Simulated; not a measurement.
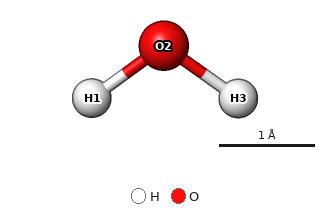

The input geometry (ball-and-stick view, seen at a tilt; atoms are numbered from 1 in the order of the input). Bond lengths as drawn: H–O 0.96 to 0.98 Å.

**Geometry relaxation of H2O**

System: H2O.
Method: RKS PBE0-D4/def2-TZVP.

Figures and captions count atoms from 1; the log counts them from 0 in places.

### Log
```
Functional definition: PBE0
  name "PBE0"
  cite "Adamo & Barone, J. Chem. Phys. 110, 6158 (1999) doi:10.1063/1.478522"
  cite "Perdew, Burke & Ernzerhof, Phys. Rev. Lett. 77, 3865 (1996) doi:10.1103/PhysRevLett.77.3865"
  parent pbe
  parameter a = 0.25
  parameter kappa = 0.804
  parameter beta = 0.06672455060314922
  exchange = (1 - a)*pbe_x(kappa = kappa, mu = beta*pi^2/3) + a*exact_x
  correlation = pbe_c(beta = beta)
239 factors; their error is unknown
mean field evaluation 1: about -2074.4259 eV, gradient 5.0e1 eV
mean field evaluation 2: about -2069.5030 eV, gradient 7.3e1 eV
mean field evaluation 4: about -2078.3221 eV, gradient 1.7e-1 eV
mean field evaluation 8: about -2078.3256 eV, gradient 2.5e-1 eV
mean field -2078.32567615 eV, -76.3770598587 hartree, gradient 3.0e-5 eV, S^2 0.000000; 0 other end points of the search recorded, 0 dependent functions left out
the calculation of the forces begins
reference -2078.32569032 eV, -76.3770603796 hartree; 5, 5 occupied and 38, 38 virtual orbitals, 239 factors
relax step   1: F+E_penalty+E_count = -2078.32995341 eV  Δ(F+E_penalty+E_count) = +0.000e0 eV  max|allowed force component| = 8.072e-1 eV/Å  Δτ_max = 0.0000 Å  (23 SCF iters, accepted)
these checks for a lower state are left out or cut short: starts, cluster_reference, orbital_swaps, neighbouring_geometries, increment
239 factors; their error is unknown
mean field evaluation 16: about -2078.3279 eV, gradient 9.1e-1 eV
mean field -2078.33271539 eV, -76.3773185462 hartree, gradient 1.2e-5 eV, S^2 0.000000; 0 other end points of the search recorded, 0 dependent functions left out
the calculation of the forces begins
reference -2078.33272943 eV, -76.3773190621 hartree; 5, 5 occupied and 38, 38 virtual orbitals, 239 factors
relax step   2: F+E_penalty+E_count = -2078.33697543 eV  Δ(F+E_penalty+E_count) = -7.022e-3 eV  max|allowed force component| = 1.815e-1 eV/Å  Δτ_max = 0.0098 Å  (27 SCF iters, accepted)
these checks for a lower state are left out or cut short: starts, cluster_reference, orbital_swaps, neighbouring_geometries, increment
239 factors; their error is unknown
mean field -2078.33307662 eV, -76.3773318209 hartree, gradient 1.2e-5 eV, S^2 0.000000; 0 other end points of the search recorded, 0 dependent functions left out
the calculation of the forces begins
reference -2078.33309062 eV, -76.3773323356 hartree; 5, 5 occupied and 38, 38 virtual orbitals, 239 factors
relax step   3: F+E_penalty+E_count = -2078.33733252 eV  Δ(F+E_penalty+E_count) = -3.571e-4 eV  max|allowed force component| = 2.283e-3 eV/Å  Δτ_max = 0.0029 Å  (27 SCF iters, accepted)
239 factors; their error is unknown
mean field evaluation 32: about -2078.3295 eV, gradient 2.5e-1 eV
```

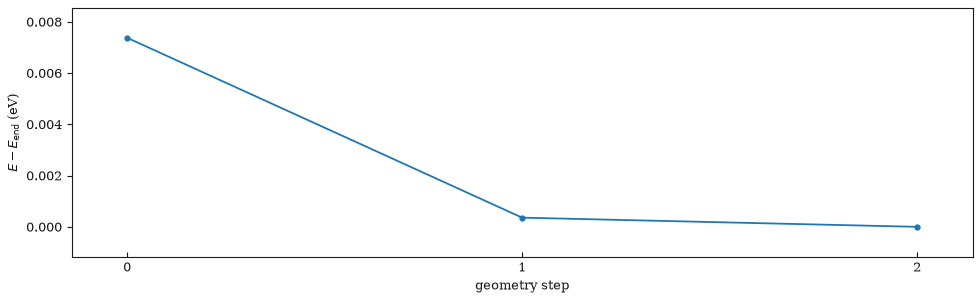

Progress of the relaxation, step by step (the first geometry is step 0 here and step 1 in the log). The atom that moves furthest after the best rigid fit is H3 (0.013 Å). Largest moves by element: H 0.013 Å, O 0.006 Å. Among the contacts that change: O2–H3 0.976 → 0.960 Å. After 2 geometry steps the energy has fallen by 0.007 eV. Largest force component: 0.81 eV/Å at the start, 0.0023 eV/Å at the end. (Atoms are counted from 1 in the order of the input.)

```
mean field -2078.33307662 eV, -76.3773318209 hartree, gradient 1.2e-5 eV, S^2 0.000000; 1 other end points of the search recorded, 0 dependent functions left out
the calculation of the forces begins
reference -2078.33309062 eV, -76.3773323356 hartree; 5, 5 occupied and 38, 38 virtual orbitals, 239 factors
Total energy: -2078.33734653 eV, -76.3774887373 hartree
Atom 0 at    -1.803697     2.825581    -1.065528 Å, force     0.000460    -0.000604    -0.000206 eV/Å
Atom 1 at    -1.101011     2.244354    -1.364236 Å, force    -0.001190    -0.001679     0.000384 eV/Å
Atom 2 at    -1.453752     1.357082    -1.268319 Å, force     0.000730     0.002283    -0.000178 eV/Å
Dipole moment:    -0.389159    -0.112841     0.145507 e Å
```

### Trajectory as extended XYZ (Å, eV, eV/Å), 3 frames, from step=1 to step=3
```
3
Properties=species:S:1:pos:R:3:forces:R:3 step=1 energy=-2078.32995
H    -1.8036    2.8326   -1.0652   -0.0282  -0.0702   0.0077
O    -1.1017    2.2500   -1.3637   -0.2125  -0.7370   0.0485
H    -1.4531    1.3444   -1.2691    0.2407   0.8072  -0.0562
3
Properties=species:S:1:pos:R:3:forces:R:3 step=2 energy=-2078.33698
H    -1.8036    2.8273   -1.0655   -0.0103  -0.0158   0.0033
O    -1.1014    2.2455   -1.3640   -0.0422  -0.1657   0.0087
H    -1.4535    1.3542   -1.2685    0.0525   0.1815  -0.0120
3
Properties=species:S:1:pos:R:3:forces:R:3 step=3 energy=-2078.33733
H    -1.8037    2.8256   -1.0655    0.0005  -0.0006  -0.0002
O    -1.1010    2.2444   -1.3642   -0.0012  -0.0017   0.0004
H    -1.4538    1.3571   -1.2683    0.0007   0.0023  -0.0002
```

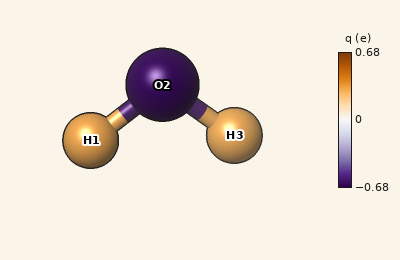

Mulliken charges, as the colour of each atom (ball-and-stick view, seen at a tilt; atoms are numbered from 1 in the order of the input; Mulliken charges depend strongly on the basis). By element: H +0.32 and O −0.65 e.

This output came from the following input.

### The input
```yaml
crystal:
  periodic: [false, false, false]
  atoms:
    - {symbol: H, position_ang: [-1.803603, 2.832644, -1.065241]}
    - {symbol: O, position_ang: [-1.101714, 2.249959, -1.363707]}
    - {symbol: H, position_ang: [-1.453142, 1.344414, -1.269136]}
basis:
  gaussian: {orbitals: def2-TZVP}
hamiltonian: {xc: pbe0, dispersion: d4}
relax: {f_tol: 0.005, max_steps: 200}
```

Command:
```bash
dft run in.yaml --threads 8 --pin off --events-out ev --progress --plain --max-ram 19148MiB
```

### Results in brief

| quantity | value |
| --- | --- |
| outcome | converged |
| total energy | −2078.3373 eV |
| mean-field energy | −2078.3331 eV |
| dispersion energy | −0.0043 eV |
| SCF solution under orbital rotations | stable |
| largest force (length of the vector) at the end | 0.002 eV/Å |
| dipole moment | 2.07 D |
| hardware | 8 threads of Intel Xeon, 31 GiB of memory available, shared host |
| peak memory | 0.61 GiB |

Timing: the PBE0-D4/def2-TZVP relaxation behind this (3 atoms in its input) took 0.25 s on 8 threads of Intel Xeon 6975P-C. The machine was shared, so the time is rough. The program was a development build.
